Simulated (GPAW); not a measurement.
# Momentum dependence of losses in MgS

Niningerite (MgS), space group Fm3̄m (No. 225), with a = 5.203 Å. GPAW computed the loss function with PBE in the random-phase approximation, with local fields, on 12 × 12 × 12 k-points and with Lorentzian lines of 0.20 eV full width. Each curve belongs to one momentum that the fast electron hands over, and is widened by a Gaussian of 0.8 eV, much as a spectrometer would do.

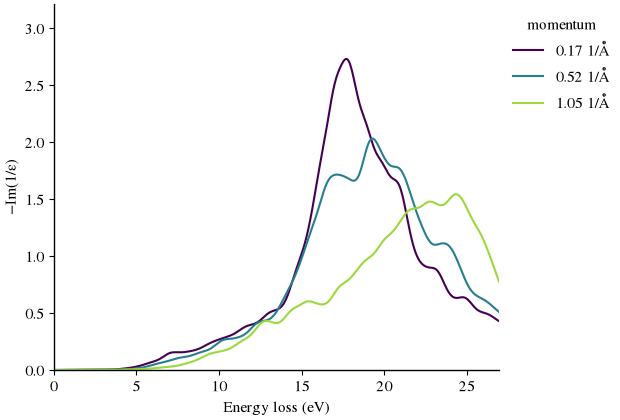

| momentum (1/Å) | highest point (eV) | its height |
| --- | --- | --- |
| 0.17 | 17.7 | 2.73 |
| 0.52 | 19.3 | 2.03 |
| 1.05 | 24.4 | 1.54 |

The highest point moves up with momentum, from 17.7 to 24.4 eV. Such a step can come from weight that passes from one maximum to another, rather than from one excitation that shifts. The momentum points along a body diagonal of the cube.

Small ripples in the curves can come from the mesh.

Measured cost of this study's runs, whether or not they are used above (GPAW, PBE, MgS, 2 atoms, cutoff 500 eV), all on 1 thread of Arm Neoverse V1, shared host:

| run | k-mesh | local-field cutoff | wall time |
| --- | --- | --- | --- |
| SCF | 7×7×7 | – | 4.5 s |
| states at fixed density | 12×12×12 | – | 32 s |
| loss spectrum | 12×12×12 | 60 eV | 24 s |

Each time is that of one step. Some steps read the files of earlier runs, which need not all be listed here.
